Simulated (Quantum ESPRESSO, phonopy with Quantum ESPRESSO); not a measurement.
# TbP (Fm-3m): two roads to the force constants

Wanted: force constants of TbP (Fm-3m) by two methods.

Method: DFT PBEsol, scalar-relativistic, plane waves, PseudoDojo norm-conserving, 4f in core pseudopotentials, in Quantum ESPRESSO 7.5.

## 1. The starting structure

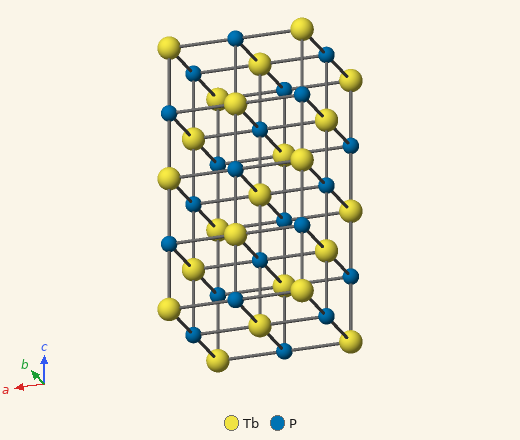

The starting structure, seen from a free direction (terbium yellow, phosphorus blue). 1×1×2 cells are drawn. This picture shows the conventional cell, with its axes. Some periodic images of atoms are drawn too.

## 2. A first look

Before anything dear is run, a loose run with smearing shows whether this is a metal and how far the cell is from rest.

The input, probe.in:

```
&control
   calculation = 'scf'
   prefix = 'x'
   outdir = './tmp'
   pseudo_dir = './pseudo'
   tprnfor = .true.
   tstress = .true.
   verbosity = 'high'
/
&system
   ibrav = 2
   celldm(1) = 10.7487622
   nat = 2
   ntyp = 2
   ecutwfc = 42.0
   input_dft = 'pbesol'
   occupations = 'smearing'
   smearing = 'gaussian'
   degauss = 0.01
/
&electrons
   conv_thr = 1.0d-07
   mixing_beta = 0.7
   electron_maxstep = 100
/
ATOMIC_SPECIES
 Tb    158.9254  Tb.upf
 P      30.9738  P.upf
ATOMIC_POSITIONS crystal
 Tb     0.000000000   0.000000000   0.000000000
 P      0.500000000   0.500000000   0.500000000
K_POINTS automatic
 6 6 6 0 0 0
```

The run is started by

```sh
$ OMP_NUM_THREADS=1 mpirun -n 4 pw.x -nk 4 -in probe.in > probe.out
```

The log of the run:

```text
[banners, grids, parts of the stress and lines that vanish by symmetry left out]
Program PWSCF v.7.5
     IMPORTANT: XC functional enforced from input :
     Exchange-correlation= PBESOL
                           (   1   4  10   8   0   0   0)
[...]
kinetic-energy cutoff     =      42.0000  Ry
     charge density cutoff     =     168.0000  Ry
     scf convergence threshold =      1.0E-07
[...]
Exchange-correlation= PBESOL
                           (   1   4  10   8   0   0   0)
[...]
48 Sym. Ops., with inversion, found
[...]
(     0          1          0      )
                  (     0          0          1      )
[...]
(  0.0000000  1.0000000  0.0000000 )
                  (  0.0000000  0.0000000  1.0000000 )
[...]
(     1          0         -1      )
[...]
(  0.0000000 -1.0000000  0.0000000 )
[...]
(     0          1         -1      )
                  (     0          1          0      )
[...]
( -1.0000000  0.0000000  0.0000000 )
                  (  0.0000000  1.0000000  0.0000000 )
[...]
number of k points=    16  Gaussian smearing, width (Ry)=  0.0100
[...]
End of self-consistent calculation
[...]
the Fermi energy is     9.4345 ev
!    total energy              =     -99.18387681 Ry
[...]
convergence has been achieved in   8 iterations
[...]
atom    1 type  1   force =    -0.00000000   -0.00000000    0.00000000
     atom    2 type  2   force =     0.00000000    0.00000000    0.00000000
[...]
Total force =     0.000000     Total SCF correction =     0.000000
[...]
total   stress  (Ry/bohr**3)                   (kbar)     P=      -37.46
[...]
XML data file, charge density, pseudopotentials, collected wavefunctions

   JOB DONE.
```

It took 1.9 s on 4 MPI ranks of Arm Neoverse V1, shared host; 7 s of CPU time.

Numbers from this step:

- volume per atom: 23.00 Å³
- pressure: -3.746 GPa
- gap on the k-mesh: 0 eV

No gap opens on this mesh, so smearing is kept; the start stands at -3.7 GPa.

## 3. Relaxing the cell and atoms

The harmonic expansion starts where the forces on the atoms vanish, and stress shifts the frequencies, so cell and atoms are relaxed with tight thresholds.

The input, relax.in:

```
&control
   calculation = 'vc-relax'
   prefix = 'x'
   outdir = './tmp'
   pseudo_dir = './pseudo'
   tprnfor = .true.
   tstress = .true.
   forc_conv_thr = 2.0d-05
   etot_conv_thr = 1.0d-07
   nstep = 40
/
&system
   ibrav = 2
   celldm(1) = 10.7487622
   nat = 2
   ntyp = 2
   ecutwfc = 42.0
   input_dft = 'pbesol'
   occupations = 'smearing'
   smearing = 'mv'
   degauss = 0.02
/
&electrons
   conv_thr = 1.0d-11
   mixing_beta = 0.7
   electron_maxstep = 100
/
&ions
/
&cell
   press_conv_thr = 0.1
/
ATOMIC_SPECIES
 Tb    158.9254  Tb.upf
 P      30.9738  P.upf
ATOMIC_POSITIONS crystal
 Tb     0.000000000   0.000000000   0.000000000
 P      0.500000000   0.500000000   0.500000000
K_POINTS automatic
 10 10 10 0 0 0
```

The run is started by

```sh
$ OMP_NUM_THREADS=1 mpirun -n 4 pw.x -nk 4 -in relax.in > relax.out
```

The log of the run:

```text
[banners, grids, parts of the stress and lines that vanish by symmetry left out]
[banner, memory and clock lines left out]
Program PWSCF v.7.5

[...]
Exchange-correlation= PBESOL
                           (   1   4  10   8   0   0   0)
[...]
kinetic-energy cutoff     =      42.0000  Ry
     charge density cutoff     =     168.0000  Ry
     scf convergence threshold =      1.0E-11
[...]
energy convergence thresh.=      1.0E-07
     force convergence thresh. =      2.0E-05
     press convergence thresh. =      1.0E-01
     Exchange-correlation= PBESOL
                           (   1   4  10   8   0   0   0)
[...]
48 Sym. Ops., with inversion, found
[...]
number of k points=    47  Marzari-Vanderbilt smearing, width (Ry)=  0.0200
[...]
End of self-consistent calculation
[...]
the Fermi energy is     9.5736 ev
!    total energy              =     -99.18431451 Ry
[...]
convergence has been achieved in  11 iterations
[...]
atom    1 type  1   force =     0.00000000    0.00000000    0.00000000
     atom    2 type  2   force =     0.00000000    0.00000000   -0.00000000
     Total force =     0.000000     Total SCF correction =     0.000000
[...]
total   stress  (Ry/bohr**3)                   (kbar)     P=      -38.08
[...]
number of bfgs steps    =   0
[...]
CELL_PARAMETERS (alat= 10.74876220)
[...]
ATOMIC_POSITIONS (crystal)
Tb               0.0000000000        0.0000000000        0.0000000000
P                0.5000000000        0.5000000000        0.5000000000
[...]
New effective cutoffs (rho, wfc):  169.97   42.55
[...]
End of self-consistent calculation
[...]
the Fermi energy is     9.8038 ev
!    total energy              =     -99.18553433 Ry
[...]
convergence has been achieved in   7 iterations
[...]
atom    1 type  1   force =    -0.00000000   -0.00000000   -0.00000000
     atom    2 type  2   force =     0.00000000    0.00000000    0.00000000
     Total force =     0.000000     Total SCF correction =     0.000000
[...]
total   stress  (Ry/bohr**3)                   (kbar)     P=      -21.59
[...]
number of bfgs steps    =   1
[...]
CELL_PARAMETERS (alat= 10.74876220)
[...]
ATOMIC_POSITIONS (crystal)
Tb               0.0000000000       -0.0000000000        0.0000000000
P                0.5000000000        0.5000000000        0.5000000000
[...]
New effective cutoffs (rho, wfc):  172.82   43.26
[...]
End of self-consistent calculation
[...]
the Fermi energy is    10.1045 ev
!    total energy              =     -99.18606322 Ry
[...]
convergence has been achieved in   7 iterations
[...]
atom    1 type  1   force =    -0.00000000   -0.00000000    0.00000000
     atom    2 type  2   force =    -0.00000000   -0.00000000   -0.00000000
     Total force =     0.000000     Total SCF correction =     0.000000
[...]
total   stress  (Ry/bohr**3)                   (kbar)     P=        1.28
[...]
number of bfgs steps    =   2
[...]
CELL_PARAMETERS (alat= 10.74876220)
[...]
ATOMIC_POSITIONS (crystal)
[...]
New effective cutoffs (rho, wfc):  172.66   43.22
[...]
End of self-consistent calculation
[...]
the Fermi energy is    10.0876 ev
!    total energy              =     -99.18606495 Ry
[...]
convergence has been achieved in   7 iterations
[...]
atom    1 type  1   force =    -0.00000000   -0.00000000   -0.00000000
     atom    2 type  2   force =    -0.00000000   -0.00000000    0.00000000
     Total force =     0.000000     Total SCF correction =     0.000000
[...]
total   stress  (Ry/bohr**3)                   (kbar)     P=       -0.04
[...]
number of bfgs steps    =   3
[...]
small trust_radius: resetting bfgs history
[...]
CELL_PARAMETERS (alat= 10.74876220)
[...]
ATOMIC_POSITIONS (crystal)
[...]
New effective cutoffs (rho, wfc):  172.66   43.22
[...]
End of self-consistent calculation
[...]
the Fermi energy is    10.0879 ev
!    total energy              =     -99.18606496 Ry
[...]
convergence has been achieved in   4 iterations
[...]
atom    1 type  1   force =    -0.00000000   -0.00000000   -0.00000000
     atom    2 type  2   force =     0.00000000    0.00000000    0.00000000
     Total force =     0.000000     Total SCF correction =     0.000000
[...]
total   stress  (Ry/bohr**3)                   (kbar)     P=       -0.02
[...]
bfgs converged in   5 scf cycles and   4 bfgs steps
[...]
End of BFGS Geometry Optimization
     Final enthalpy           =     -99.1860649555 Ry
     File ./tmp/x.bfgs deleted, as requested
[...]
CELL_PARAMETERS (alat= 10.74876220)
[...]
ATOMIC_POSITIONS (crystal)
Tb               0.0000000000       -0.0000000000       -0.0000000000
P                0.5000000000        0.5000000000        0.5000000000
[...]
Final scf calculation at the relaxed structure.
[...]
kinetic-energy cutoff     =      42.0000  Ry
     charge density cutoff     =     168.0000  Ry
     scf convergence threshold =      1.0E-13
[...]
press convergence thresh. =      1.0E-01
     Exchange-correlation= PBESOL
                           (   1   4  10   8   0   0   0)
[...]
48 Sym. Ops., with inversion, found
[...]
number of k points=    47  Marzari-Vanderbilt smearing, width (Ry)=  0.0200
[...]
c_bands:  1 eigenvalues not converged
     c_bands:  1 eigenvalues not converged
[...]
End of self-consistent calculation
[...]
the Fermi energy is    10.0879 ev
!    total energy              =     -99.18572030 Ry
[...]
convergence has been achieved in  12 iterations
[...]
atom    1 type  1   force =    -0.00000000   -0.00000000   -0.00000000
     atom    2 type  2   force =     0.00000000    0.00000000    0.00000000
     Total force =     0.000000     Total SCF correction =     0.000000
[...]
total   stress  (Ry/bohr**3)                   (kbar)     P=       -1.58
[...]
XML data file, charge density, pseudopotentials, collected wavefunctions
```

Elapsed: 17 s, on 4 MPI ranks; 66 s of CPU time.

Step by step:

| step | energy less that of the first step (eV) | largest force (eV/Å) | pressure (GPa) | volume (Å³) |
| --- | --- | --- | --- | --- |
| 1 | 0.0000 | 0.0000 | -3.81 | 46.01 |
| 2 | -0.0166 | 0.0000 | -2.16 | 45.12 |
| 3 | -0.0238 | 0.0000 | 0.13 | 44.01 |
| 4 | -0.0238 | 0.0000 | 0.00 | 44.07 |
| 5 | -0.0238 | 0.0000 | 0.00 | 44.07 |
| 6 | -0.0191 | 0.0000 | -0.16 | 44.07 |

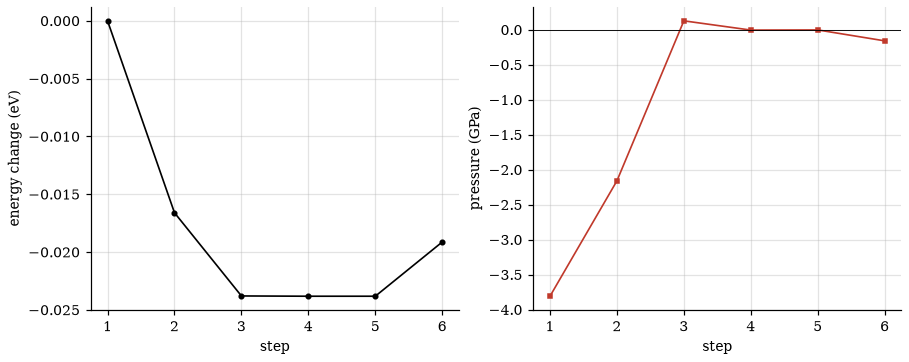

Energy and pressure along the relaxation.

| conventional cell, symmetrised | before | after | change |
| --- | --- | --- | --- |
| a (Å) | 5.688 | 5.607 | -1.4 % |
| b (Å) | 5.688 | 5.607 | -1.4 % |
| c (Å) | 5.688 | 5.607 | -1.4 % |
| volume (Å³/atom) | 23.00 | 22.03 | -4.2 % |

The relaxed structure:

```
CELL_PARAMETERS angstrom
-2.80347 0.00000 2.80347
0.00000 2.80347 2.80347
-2.80347 2.80347 0.00000
ATOMIC_POSITIONS crystal
Tb 0.00000 0.00000 0.00000
P 0.50000 0.50000 0.50000
```

The last row of the table of steps is pw.x's closing run on a basis chosen anew for the final cell, so its energy can jump.

Read from the output:

| Property | Result |
| --- | --- |
| volume per atom | 22.03 Å³ |
| pressure | -0.158 GPa |

The volume changes by -4.2 % from the cell with which this run began.

## 4. Ground state

Perturbation theory inherits every error of the wavefunctions, so the threshold is set near the limit of the arithmetic. Smearing stays on, as the first look found no gap above 0.3 eV.

The input, scf.in:

```
&control
   calculation = 'scf'
   prefix = 'x'
   outdir = './tmp'
   pseudo_dir = './pseudo'
   tprnfor = .true.
   tstress = .true.
/
&system
   ibrav = 2
   celldm(1) = 10.59558015
   nat = 2
   ntyp = 2
   ecutwfc = 42.0
   input_dft = 'pbesol'
   occupations = 'smearing'
   smearing = 'mv'
   degauss = 0.02
/
&electrons
   conv_thr = 1.0d-12
   mixing_beta = 0.7
   electron_maxstep = 100
/
ATOMIC_SPECIES
 Tb    158.9254  Tb.upf
 P      30.9738  P.upf
ATOMIC_POSITIONS crystal
 Tb     0.000000000   0.000000000   0.000000000
 P      0.500000000   0.500000000   0.500000000
K_POINTS automatic
 10 10 10 0 0 0
```

The run is started by

```sh
$ OMP_NUM_THREADS=1 mpirun -n 4 pw.x -nk 4 -in scf.in > scf.out
```

The log of the run:

```text
[banners, grids, parts of the stress and lines that vanish by symmetry left out]
[banner, memory and clock lines left out]
Program PWSCF v.7.5

[...]
Exchange-correlation= PBESOL
                           (   1   4  10   8   0   0   0)
[...]
kinetic-energy cutoff     =      42.0000  Ry
     charge density cutoff     =     168.0000  Ry
     scf convergence threshold =      1.0E-12
[...]
Exchange-correlation= PBESOL
                           (   1   4  10   8   0   0   0)
[...]
48 Sym. Ops., with inversion, found
[...]
number of k points=    47  Marzari-Vanderbilt smearing, width (Ry)=  0.0200
[...]
End of self-consistent calculation
[...]
the Fermi energy is    10.0879 ev
!    total energy              =     -99.18572030 Ry
[...]
convergence has been achieved in  15 iterations
[...]
atom    1 type  1   force =     0.00000000    0.00000000    0.00000000
     atom    2 type  2   force =     0.00000000    0.00000000    0.00000000
     Total force =     0.000000     Total SCF correction =     0.000000
[...]
total   stress  (Ry/bohr**3)                   (kbar)     P=       -1.58
[...]
XML data file, charge density, pseudopotentials, collected wavefunctions
```

The job ended after 5.2 s (4 MPI ranks).

The cell stands at -0.16 GPa, close enough for phonons.

[end of part 1 of 4]

[Host names and launcher messages were left out of these logs when they were recorded.]

[Logs are printed without paths, hosts, clocks, repeated set-up lines and the standing remarks that a program may print on its own settings, such as how far it seeks lower states.]

[Hosts, paths, dates, database ids (printed as entryN), source tags and the programs' standing remarks are cut or masked in the printed files.]
